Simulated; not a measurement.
**SiH4 (singlet): correlated methods under varied settings at distance H1–H2 along a hydrogen transfer = 0.693 Å**

Aim: run SiH4 (singlet) at one geometry under a spread of methods and options, and see what each costs and gives.

The runs use an electronic-structure code, Gaussian basis; the settings change from run to run.

8 further runs of the same task are left out: 1 for a mislabelled method, 6 that didn't finish, 1 set aside as unsound or not needed.

**1. The geometry**

The geometry derives from fragments relaxed apart (PBE0/def2-TZVP) and kept rigid, so it is no stationary point. A hydrogen atom is moved between rigid fragments.

5 atoms, charge 0, spin multiplicity 1.

Atoms are counted from 1 here; the program's logs count them from 0.

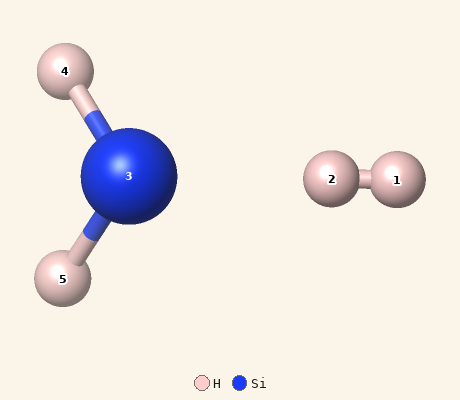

The geometry (hydrogen pink, silicon blue); atoms are numbered from 1 in the order of the file.

**2. CCSD(T) on RHF/def2-SVP**

in.yaml reads:

```yaml
crystal:
  periodic: [false, false, false]
  atoms:
    - {symbol: H, position_ang: [-2.716293, 0.054876, 0.000000]}
    - {symbol: H, position_ang: [-2.023293, 0.054876, 0.000000]}
    - {symbol: Si, position_ang: [0.117707, 0.054876, 0.000000]}
    - {symbol: H, position_ang: [0.729887, -0.819409, 1.090012]}
    - {symbol: H, position_ang: [0.729887, -0.819409, -1.090012]}
basis:
  gaussian: {orbitals: def2-SVP}
magnetization: {spin_polarized: false}
correlation: {method: ccsd_t, electrons: outside_noble_gas}
output: {forces: true}
```

Run with:

```
dft run in.yaml --threads 1 --pin off --events-out ev --progress --plain --max-ram 2393MiB
```

The program printed (excerpt; [...] marks lines left out):

```text
Functional definition: HF
  name "HF"
  cite "Fock, Z. Phys. 61, 126 (1930) doi:10.1007/BF01340294"
  parent pbe
[...]
374 factors; integrals over basis functions are off by at most 1.2e-3 eV
[...]
mean field -7919.45770309 eV, -291.0347025873 hartree, gradient 2.4e-6 eV, S^2 0.000000; 0 other end points of the search recorded, 0 dependent functions left out; unrestricted orbitals would lower it
[...]
5 core orbitals not correlated: weight in the atoms' cores, before any rotation towards them, 1.000 or more for the frozen orbitals, at most 0.000 for the correlated occupied ones
reference -7919.45770309 eV, -291.0347025873 hartree; 4, 4 occupied and 29, 29 virtual orbitals, 374 factors
second order -3.18280163 eV of doubles, -0.00000000 eV of singles
cycle   1  -3.84161321 eV  change   -6.6e-1 eV  update   6.6e-2
[...]
cycle  12  -4.12882970 eV  change   -4.7e-7 eV  update   3.1e-6
perturbative correction -0.07285946 eV, -0.0026775356 hartree
[...]
Total energy: -7923.65939224 eV, -291.1891118157 hartree
Atom 0 at    -2.716293     0.054876     0.000000 Å, force    -3.409035    -0.230210     0.000000 eV/Å
Atom 1 at    -2.023293     0.054876     0.000000 Å, force     2.561019     0.085111    -0.000000 eV/Å
Atom 2 at     0.117707     0.054876     0.000000 Å, force     1.250448     0.338430    -0.000000 eV/Å
Atom 3 at     0.729887    -0.819409     1.090012 Å, force    -0.201216    -0.096665     0.047072 eV/Å
Atom 4 at     0.729887    -0.819409    -1.090012 Å, force    -0.201216    -0.096665    -0.047072 eV/Å
Dipole moment:    -0.074226    -0.037408    -0.000000 e Å
```

Wall time 0.51 s (1 thread of Arm Neoverse V2, shared host).

From the report: correlation -4.2017 eV; T1 0.013; largest double amplitude 0.10.

**3. MRCISD+Q(6,3)/6-31G***

Changes to in.yaml since step 2:

```diff
@@ -9,5 +9,3 @@
 basis:
-  gaussian: {orbitals: def2-SVP}
-magnetization: {spin_polarized: false}
-correlation: {method: ccsd_t, electrons: outside_noble_gas}
-output: {forces: true}
+  gaussian: {orbitals: "6-31G*"}
+correlation: {method: fic_mrcisd_q, electrons: outside_noble_gas, active_space: {window: {electrons: 6, orbitals: 3}}}
```

Launched as before.

The program printed (excerpt; [...] marks lines left out):

```text
Functional definition: HF
  name "HF"
  cite "Fock, Z. Phys. 61, 126 (1930) doi:10.1007/BF01340294"
  parent pbe
[...]
293 factors; integrals over basis functions are off by at most 1.1e-3 eV
[...]
mean field -7921.47140070 eV, -291.1087046097 hartree, gradient 7.6e-7 eV, S^2 0.000000; 0 other end points of the search recorded, 0 dependent functions left out; unrestricted orbitals would lower it
reference -7921.47140070 eV, -291.1087046097 hartree; 9, 9 occupied and 18, 18 virtual orbitals, 293 factors
state -7921.47140070 eV, -291.1087046097 hartree
contracted CI cycle   1: correlation 0.00000000 eV, 0.0000000000 hartree, residual 1.21e1 eV
contracted CI cycle   2: correlation -2.91756911 eV, -0.1072186870 hartree, residual 2.14e0 eV
contracted CI cycle   3: correlation -3.04403145 eV, -0.1118660924 hartree, residual 7.48e-1 eV
contracted CI cycle   4: correlation -3.05931778 eV, -0.1124278549 hartree, residual 2.93e-1 eV
contracted CI cycle   5: correlation -3.06156682 eV, -0.1125105053 hartree, residual 1.37e-1 eV
contracted CI cycle   6: correlation -3.06202514 eV, -0.1125273485 hartree, residual 5.71e-2 eV
contracted CI cycle   7: correlation -3.06212308 eV, -0.1125309476 hartree, residual 2.31e-2 eV
contracted CI cycle   8: correlation -3.06213731 eV, -0.1125314704 hartree, residual 7.28e-3 eV
contracted CI cycle   9: correlation -3.06213856 eV, -0.1125315164 hartree, residual 2.40e-3 eV
contracted CI cycle  10: correlation -3.06213868 eV, -0.1125315209 hartree, residual 7.32e-4 eV
state -7921.47140070 eV, -291.1087046097 hartree; corrected -7924.79167628 eV, -291.2307224867 hartree
WARN: 3 active orbitals are nearly empty or full. The corrections depend on them more than the energy does, and are more stable in an active space without them
Total energy: -7924.79167628 eV, -291.2307224867 hartree
```

Wall time 0.36 s (1 thread of Arm Neoverse V2, shared host).

From the report: 1 determinant; active occupations 2.00, 2.00, 2.00. The report marks this result as in doubt.

**4. MRCISD+Q(2,3)/6-31G**

Changes to in.yaml since step 3:

```diff
@@ -9,3 +9,4 @@
 basis:
-  gaussian: {orbitals: "6-31G*"}
-correlation: {method: fic_mrcisd_q, electrons: outside_noble_gas, active_space: {window: {electrons: 6, orbitals: 3}}}
+  gaussian: {orbitals: 6-31G}
+hamiltonian: {pseudopotentials: {relativity: none}}
+correlation: {method: fic_mrcisd_q, electrons: all, active_space: {window: {electrons: 2, orbitals: 3}}}
```

Same command.

The program printed (excerpt; [...] marks lines left out):

```text
Functional definition: HF
  name "HF"
  cite "Fock, Z. Phys. 61, 126 (1930) doi:10.1007/BF01340294"
  parent pbe
[...]
268 factors; integrals over basis functions are off by at most 1.0e-3 eV
[...]
mean field -7920.67024937 eV, -291.0792628412 hartree, gradient 2.2e-6 eV, S^2 0.000000; 0 other end points of the search recorded, 0 dependent functions left out; unrestricted orbitals would lower it
reference -7920.67024937 eV, -291.0792628412 hartree; 9, 9 occupied and 12, 12 virtual orbitals, 268 factors
state -7921.29218939 eV, -291.1021187155 hartree
contracted CI cycle   1: correlation 0.00000000 eV, 0.0000000000 hartree, residual 9.60e0 eV
contracted CI cycle   2: correlation -1.70975934 eV, -0.0628324967 hartree, residual 2.52e0 eV
contracted CI cycle   3: correlation -1.81327008 eV, -0.0666364465 hartree, residual 1.07e0 eV
[...]
contracted CI cycle   2: correlation -1.94587979 eV, -0.0715097634 hartree, residual 2.44e0 eV
contracted CI cycle   3: correlation -2.04395191 eV, -0.0751138474 hartree, residual 7.51e-1 eV
contracted CI cycle   4: correlation -2.05404323 eV, -0.0754846963 hartree, residual 1.86e-1 eV
contracted CI cycle   5: correlation -2.05483432 eV, -0.0755137685 hartree, residual 6.04e-2 eV
contracted CI cycle   6: correlation -2.05491574 eV, -0.0755167607 hartree, residual 2.02e-2 eV
contracted CI cycle   7: correlation -2.05492550 eV, -0.0755171193 hartree, residual 7.76e-3 eV
contracted CI cycle   8: correlation -2.05492680 eV, -0.0755171671 hartree, residual 2.79e-3 eV
contracted CI cycle   9: correlation -2.05492697 eV, -0.0755171731 hartree, residual 9.04e-4 eV
state -7921.08771867 eV, -291.0946045550 hartree; corrected -7923.24881485 eV, -291.1740233747 hartree
state -7921.29218939 eV, -291.1021187155 hartree; corrected -7923.25179261 eV, -291.1741328056 hartree
[...]
Total energy: -7923.25179261 eV, -291.1741328056 hartree
```

It took 0.57 s on 1 thread of Arm Neoverse V2, shared host.

From the report: 9 determinants; active occupations 1.98, 0.02, 0.01.

**5. CCSDT(Q) on RHF/6-31++G****

Changes to in.yaml since step 4:

```diff
@@ -9,4 +9,4 @@
 basis:
-  gaussian: {orbitals: 6-31G}
-hamiltonian: {pseudopotentials: {relativity: none}}
-correlation: {method: fic_mrcisd_q, electrons: all, active_space: {window: {electrons: 2, orbitals: 3}}}
+  gaussian: {orbitals: "6-31++G**"}
+magnetization: {spin_polarized: false}
+correlation: {method: ccsdt_q, electrons: outside_noble_gas}
```

The command is unchanged.

The program printed (excerpt; [...] marks lines left out):

```text
Functional definition: HF
  name "HF"
  cite "Fock, Z. Phys. 61, 126 (1930) doi:10.1007/BF01340294"
  parent pbe
[...]
749 factors; integrals over basis functions are off by at most 2.5e-7 eV
[...]
mean field -7921.70009154 eV, -291.1171088429 hartree, gradient 2.8e-6 eV, S^2 0.000000; 0 other end points of the search recorded, 0 dependent functions left out; unrestricted orbitals would lower it
5 core orbitals not correlated: weight in the atoms' cores, before any rotation towards them, 1.000 or more for the frozen orbitals, at most 0.000 for the correlated occupied ones
reference -7921.70009154 eV, -291.1171088429 hartree; 4, 4 occupied and 38, 38 virtual orbitals, 749 factors
second order -3.04891936 eV of doubles, -0.00000000 eV of singles
cycle   1  -3.64534668 eV  change   -6.0e-1 eV  update   6.7e-2
[...]
cycle  16  -4.00150924 eV  change    1.3e-7 eV  update   3.4e-7
perturbative correction -0.00218038 eV, -0.0000801274 hartree
Total energy: -7925.70378116 eV, -291.2642417226 hartree
```

Run time: 4.1 s. Hardware: 1 thread of Arm Neoverse V2, shared host.

From the report: correlation -4.0037 eV; T1 0.013; largest double amplitude 0.09.

**6. CCSDT(Q) on UHF/6-31G**

Changes to in.yaml since step 5:

```diff
@@ -9,4 +9,6 @@
 basis:
-  gaussian: {orbitals: "6-31++G**"}
-magnetization: {spin_polarized: false}
-correlation: {method: ccsdt_q, electrons: outside_noble_gas}
+  gaussian: {orbitals: 6-31G}
+magnetization: {spin_polarized: true, initial_magnetization: 0}
+hamiltonian: {pseudopotentials: {relativity: none}}
+correlation: {method: ccsdt_q, electrons: valence, diis_vectors: 2}
+output: {forces: true}
```

Launched as before.

The program printed:

```text
Functional definition: HF
  name "HF"
  cite "Fock, Z. Phys. 61, 126 (1930) doi:10.1007/BF01340294"
  parent pbe
  exchange = exact_x
  correlation = 0
445 factors; integrals over basis functions are off by at most 8.9e-8 eV
mean field evaluation 1: about -7920.3337 eV, gradient 5.3e0 eV
mean field evaluation 2: about -7920.3331 eV, gradient 5.3e0 eV
mean field evaluation 4: about -7920.6691 eV, gradient 2.2e-1 eV
mean field evaluation 8: about -7920.6703 eV, gradient 1.4e-5 eV
mean field evaluation 16: about -7920.7045 eV, gradient 6.5e-5 eV
mean field evaluation 32: about -7920.6703 eV, gradient 3.4e-6 eV
mean field evaluation 64: about -7919.2370 eV, gradient 1.3e-3 eV
mean field evaluation 96: about -7917.6354 eV, gradient 6.0e0 eV
mean field evaluation 128: about -7919.2370 eV, gradient 3.8e-4 eV
mean field -7920.70451671 eV, -291.0805221428 hartree, gradient 2.6e-6 eV, S^2 0.256786; 5 other end points of the search recorded, 0 dependent functions left out
determinant -7920.70451671 eV, -291.0805221428 hartree, with singles and doubles -7923.09315401 eV, -291.1683029444 hartree
determinant -7919.23704494 eV, -291.0265935500 hartree, with singles and doubles -7921.80027616 eV, -291.1207905598 hartree
determinant -7920.67027227 eV, -291.0792636827 hartree, with singles and doubles -7923.10974169 eV, -291.1689125304 hartree
determinant -7920.70451671 eV, -291.0805221428 hartree, with singles and doubles -7923.10613273 eV, -291.1687799035 hartree
determinant -7920.67027227 eV, -291.0792636827 hartree, with singles and doubles -7923.10955960 eV, -291.1689058389 hartree
5 core orbitals not correlated: weight in the atoms' cores, before any rotation towards them, 1.000 or more for the frozen orbitals, at most 0.000 for the correlated occupied ones
reference -7920.67027227 eV, -291.0792636827 hartree; 4, 4 occupied and 12, 12 virtual orbitals, 445 factors
second order -1.71824494 eV of doubles, -0.00000000 eV of singles
cycle   1  -2.18446231 eV  change   -4.7e-1 eV  update   6.3e-2
cycle   2  -2.45404920 eV  change   -2.7e-1 eV  update   2.9e-2
cycle   3  -2.46596747 eV  change   -1.2e-2 eV  update   8.7e-3
cycle   4  -2.46867031 eV  change   -2.7e-3 eV  update   3.7e-3
cycle   5  -2.46908015 eV  change   -4.1e-4 eV  update   1.8e-3
cycle   6  -2.46883021 eV  change    2.5e-4 eV  update   1.0e-3
cycle   7  -2.46827785 eV  change    5.5e-4 eV  update   5.5e-4
cycle   8  -2.46790270 eV  change    3.8e-4 eV  update   2.8e-4
cycle   9  -2.46771591 eV  change    1.9e-4 eV  update   1.3e-4
cycle  10  -2.46764275 eV  change    7.3e-5 eV  update   7.1e-5
cycle  11  -2.46760611 eV  change    3.7e-5 eV  update   4.5e-5
cycle  12  -2.46758588 eV  change    2.0e-5 eV  update   3.1e-5
cycle  13  -2.46757856 eV  change    7.3e-6 eV  update   1.9e-5
cycle  14  -2.46757798 eV  change    5.8e-7 eV  update   1.0e-5
cycle  15  -2.46757821 eV  change   -2.3e-7 eV  update   5.7e-6
cycle  16  -2.46757936 eV  change   -1.2e-6 eV  update   3.1e-6
cycle  17  -2.46758052 eV  change   -1.2e-6 eV  update   1.9e-6
cycle  18  -2.46758124 eV  change   -7.3e-7 eV  update   1.2e-6
cycle  19  -2.46758164 eV  change   -4.0e-7 eV  update   7.5e-7
perturbative correction -0.00156144 eV, -0.0000573817 hartree
the calculation of the forces begins
Total energy: -7923.13941534 eV, -291.1700030170 hartree
Atom 0 at    -2.716293     0.054876     0.000000 Å, force    -2.708191    -0.218825    -0.000000 eV/Å
Atom 1 at    -2.023293     0.054876     0.000000 Å, force     1.779853     0.060750    -0.000000 eV/Å
Atom 2 at     0.117707     0.054876     0.000000 Å, force     0.778344     1.172843     0.000000 eV/Å
Atom 3 at     0.729887    -0.819409     1.090012 Å, force     0.074997    -0.507384     0.617814 eV/Å
Atom 4 at     0.729887    -0.819409    -1.090012 Å, force     0.074997    -0.507384    -0.617814 eV/Å
Dipole moment:    -0.048543    -0.116219    -0.000000 e Å
```

Run time: 6.5 s. Hardware: 1 thread of Arm Neoverse V2, shared host.

From the report: ⟨S²⟩ of the determinant 0.000 (pure singlet: 0.00); correlation -2.4691 eV; T1 0.010; largest double amplitude 0.11.

**7. MRCISD+Q(4,2)/def2-mTZVP**

Changes to in.yaml since step 6:

```diff
@@ -9,6 +9,3 @@
 basis:
-  gaussian: {orbitals: 6-31G}
-magnetization: {spin_polarized: true, initial_magnetization: 0}
-hamiltonian: {pseudopotentials: {relativity: none}}
-correlation: {method: ccsdt_q, electrons: valence, diis_vectors: 2}
-output: {forces: true}
+  gaussian: {orbitals: def2-mTZVP}
+correlation: {method: fic_mrcisd_q, electrons: outside_noble_gas, active_space: {window: {electrons: 4, orbitals: 2}}}
```

Launched as before.

The program printed (excerpt; [...] marks lines left out):

```text
Functional definition: HF
  name "HF"
  cite "Fock, Z. Phys. 61, 126 (1930) doi:10.1007/BF01340294"
  parent pbe
[...]
329 factors; integrals over basis functions are off by at most 1.8e-3 eV
[...]
mean field -7921.97117349 eV, -291.1270709207 hartree, gradient 3.2e-6 eV, S^2 0.000000; 0 other end points of the search recorded, 0 dependent functions left out; unrestricted orbitals would lower it
reference -7921.97117349 eV, -291.1270709207 hartree; 9, 9 occupied and 25, 25 virtual orbitals, 329 factors
state -7921.97117349 eV, -291.1270709207 hartree
contracted CI cycle   1: correlation 0.00000000 eV, 0.0000000000 hartree, residual 1.29e1 eV
contracted CI cycle   2: correlation -2.91822473 eV, -0.1072427806 hartree, residual 2.57e0 eV
contracted CI cycle   3: correlation -3.05609740 eV, -0.1123095080 hartree, residual 7.74e-1 eV
contracted CI cycle   4: correlation -3.07185293 eV, -0.1128885132 hartree, residual 3.30e-1 eV
contracted CI cycle   5: correlation -3.07424401 eV, -0.1129763837 hartree, residual 1.35e-1 eV
contracted CI cycle   6: correlation -3.07472717 eV, -0.1129941394 hartree, residual 7.01e-2 eV
contracted CI cycle   7: correlation -3.07484683 eV, -0.1129985369 hartree, residual 3.10e-2 eV
contracted CI cycle   8: correlation -3.07486604 eV, -0.1129992427 hartree, residual 1.03e-2 eV
contracted CI cycle   9: correlation -3.07486825 eV, -0.1129993239 hartree, residual 3.81e-3 eV
contracted CI cycle  10: correlation -3.07486849 eV, -0.1129993328 hartree, residual 1.02e-3 eV
state -7921.97117349 eV, -291.1270709207 hartree; corrected -7925.30350305 eV, -291.2495317734 hartree
WARN: 2 active orbitals are nearly empty or full. The corrections depend on them more than the energy does, and are more stable in an active space without them
Total energy: -7925.30350305 eV, -291.2495317734 hartree
```

Wall time 0.45 s (1 thread of Arm Neoverse V2, shared host).

From the report: 1 determinant; active occupations 2.00, 2.00. The report marks this result as in doubt.

**8. CCSD on UHF/STO-3G**

Changes to in.yaml since step 7:

```diff
@@ -9,3 +9,5 @@
 basis:
-  gaussian: {orbitals: def2-mTZVP}
-correlation: {method: fic_mrcisd_q, electrons: outside_noble_gas, active_space: {window: {electrons: 4, orbitals: 2}}}
+  gaussian: {orbitals: STO-3G}
+magnetization: {spin_polarized: true, initial_magnetization: 0}
+correlation: {method: ccsd, electrons: outside_noble_gas}
+output: {forces: true}
```

Same command.

The program printed (excerpt; [...] marks lines left out):

```text
Functional definition: HF
  name "HF"
  cite "Fock, Z. Phys. 61, 126 (1930) doi:10.1007/BF01340294"
  parent pbe
[...]
140 factors; integrals over basis functions are off by at most 3.0e-5 eV
[...]
mean field -7830.63695924 eV, -287.7706004558 hartree, gradient 1.6e-6 eV, S^2 0.109461; 5 other end points of the search recorded, 0 dependent functions left out
determinant -7830.63695924 eV, -287.7706004558 hartree, with singles and doubles -7832.60008661 eV, -287.8427440559 hartree
determinant -7828.26716902 eV, -287.6835122712 hartree, with singles and doubles -7830.60169291 eV, -287.7693044420 hartree
determinant -7830.62927576 eV, -287.7703180930 hartree, with singles and doubles -7832.60690502 eV, -287.8429946280 hartree
determinant -7830.63695924 eV, -287.7706004558 hartree, with singles and doubles -7832.60630989 eV, -287.8429727572 hartree
[...]
reference -7830.62927576 eV, -287.7703180930 hartree; 4, 4 occupied and 4, 4 virtual orbitals, 140 factors
second order -1.27176108 eV of doubles, -0.00000000 eV of singles
cycle   1  -1.97753724 eV  change   -2.0e-6 eV  update   1.5e-6
[...]
cycle   3  -1.97753868 eV  change    1.9e-8 eV  update   4.5e-7
[...]
Total energy: -7832.60681444 eV, -287.8429912991 hartree
Atom 0 at    -2.716293     0.054876     0.000000 Å, force    -2.735390    -0.168460     0.000000 eV/Å
Atom 1 at    -2.023293     0.054876     0.000000 Å, force     1.809105     0.107807     0.000000 eV/Å
Atom 2 at     0.117707     0.054876     0.000000 Å, force     1.654550    -0.576596    -0.000000 eV/Å
Atom 3 at     0.729887    -0.819409     1.090012 Å, force    -0.364132     0.318625    -0.536578 eV/Å
Atom 4 at     0.729887    -0.819409    -1.090012 Å, force    -0.364132     0.318625     0.536578 eV/Å
Dipole moment:    -0.003501     0.032528     0.000000 e Å
```

Run time: 0.24 s. Hardware: 1 thread of Arm Neoverse V2, shared host.

From the report: ⟨S²⟩ of the determinant 0.000 (pure singlet: 0.00); correlation -1.9775 eV; T1 0.008; largest double amplitude 0.11.

**9. CCSDT(Q)/B on UHF/cc-pVDZ**

Changes to in.yaml since step 8:

```diff
@@ -9,5 +9,5 @@
 basis:
-  gaussian: {orbitals: STO-3G}
+  gaussian: {orbitals: cc-pVDZ}
 magnetization: {spin_polarized: true, initial_magnetization: 0}
-correlation: {method: ccsd, electrons: outside_noble_gas}
-output: {forces: true}
+correlation: {method: ccsdt_q_b, electrons: outside_noble_gas}
+scf: {lower_state_search: off}
```

The command is unchanged.

The program printed (excerpt; [...] marks lines left out):

```text
Functional definition: HF
  name "HF"
  cite "Fock, Z. Phys. 61, 126 (1930) doi:10.1007/BF01340294"
  parent pbe
[...]
681 factors; integrals over basis functions are off by at most 1.6e-7 eV
[...]
mean field -7921.99618280 eV, -291.1279899959 hartree, gradient 2.7e-6 eV, S^2 0.000000; 0 other end points of the search recorded, 0 dependent functions left out
5 core orbitals not correlated: weight in the atoms' cores, before any rotation towards them, 1.000 or more for the frozen orbitals, at most 0.000 for the correlated occupied ones
reference -7921.99618280 eV, -291.1279899959 hartree; 4, 4 occupied and 29, 29 virtual orbitals, 681 factors
second order -3.22247036 eV of doubles, -0.00000000 eV of singles
cycle   1  -3.89950546 eV  change   -6.8e-1 eV  update   7.0e-2
[...]
cycle  16  -4.28325855 eV  change    2.0e-7 eV  update   4.0e-7
perturbative correction -0.00296149 eV, -0.0001088328 hartree
Total energy: -7926.28240284 eV, -291.2855056770 hartree
Checks for a lower state left out: stability, starts, cluster_reference, orbital_swaps, neighbouring_geometries, increment
```

Wall time 9 s (1 thread of Arm Neoverse V2, shared host).

From the report: ⟨S²⟩ of the determinant 0.000 (pure singlet: 0.00); correlation -4.2862 eV; T1 0.013; largest double amplitude 0.11.

**10. The runs in one table**

 † marks a result that the program doubts.

```csv
level,correlated,functions,energy (eV),time
CCSD(T) on RHF/def2-SVP,outside noble gas,38,-7923.6594,0.51 s
"MRCISD+Q(6,3)/6-31G* †",outside noble gas,27,-7924.7917,0.36 s
"MRCISD+Q(2,3)/6-31G",all,21,-7923.2518,0.57 s
CCSDT(Q) on RHF/6-31++G**,outside noble gas,47,-7925.7038,4.1 s
CCSDT(Q) on UHF/6-31G,valence,21,-7923.1394,6.5 s
"MRCISD+Q(4,2)/def2-mTZVP †",outside noble gas,34,-7925.3035,0.45 s
CCSD on UHF/STO-3G,outside noble gas,13,-7832.6068,0.24 s
CCSDT(Q)/B on UHF/cc-pVDZ,outside noble gas,38,-7926.2824,9 s
```

**11. Summary of results**

```
quantity                           value
    runs                               8
quickest      CCSD on UHF/STO-3G, 0.24 s
 slowest  CCSDT(Q)/B on UHF/cc-pVDZ, 9 s
```

**Reading.** Total energies in different bases, with other cores or another treatment of relativity can't be set against each other. CCSDT(Q)/B on UHF/cc-pVDZ took 38 times as long as CCSD on UHF/STO-3G; the jobs differ in more than the method.
